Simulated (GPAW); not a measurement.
# A spectrum of AlP on a coarse and a fine mesh

AlP, cubic, space group F4̄3m (No. 216); a = 5.451 Å. Two runs with LDA in GPAW differ in the mesh of k-points alone. The plot shows ε₂, with Lorentzian lines of 0.30 eV full width.

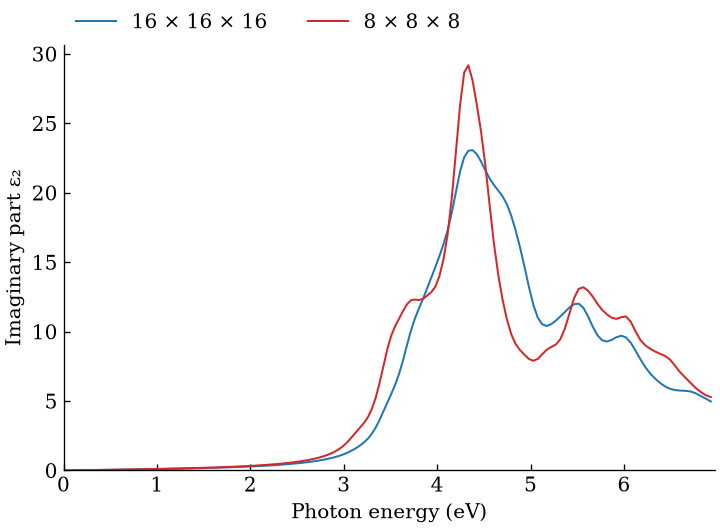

The two curves differ by up to 29 % of the tallest peak. What differs between the meshes belongs to the sampling, not to the crystal: with few points each transition shows as a line of its own. The dielectric constant ε∞ is less sensitive: 8.22 on the coarse mesh and 7.97 on the fine one.

Unless a measurement is named, the values are calculated.

Measured cost of this study's runs, whether or not they are used above (GPAW, LDA, AlP, 2 atoms, cutoff 450 eV), all on 1 thread of Arm Neoverse V1, shared host:

| run | k-mesh | local-field cutoff | wall time |
| --- | --- | --- | --- |
| SCF | 7×7×7 | – | 3.7 s |
| states at fixed density | 16×16×16 | – | 57 s |
| dielectric function | 16×16×16 | 50 eV | 7.4 s |
| states at fixed density | 8×8×8 | – | 12 s |
| dielectric function | 8×8×8 | 50 eV | 3 s |

Each time is that of one step. Some steps read the files of earlier runs, which need not all be listed here.
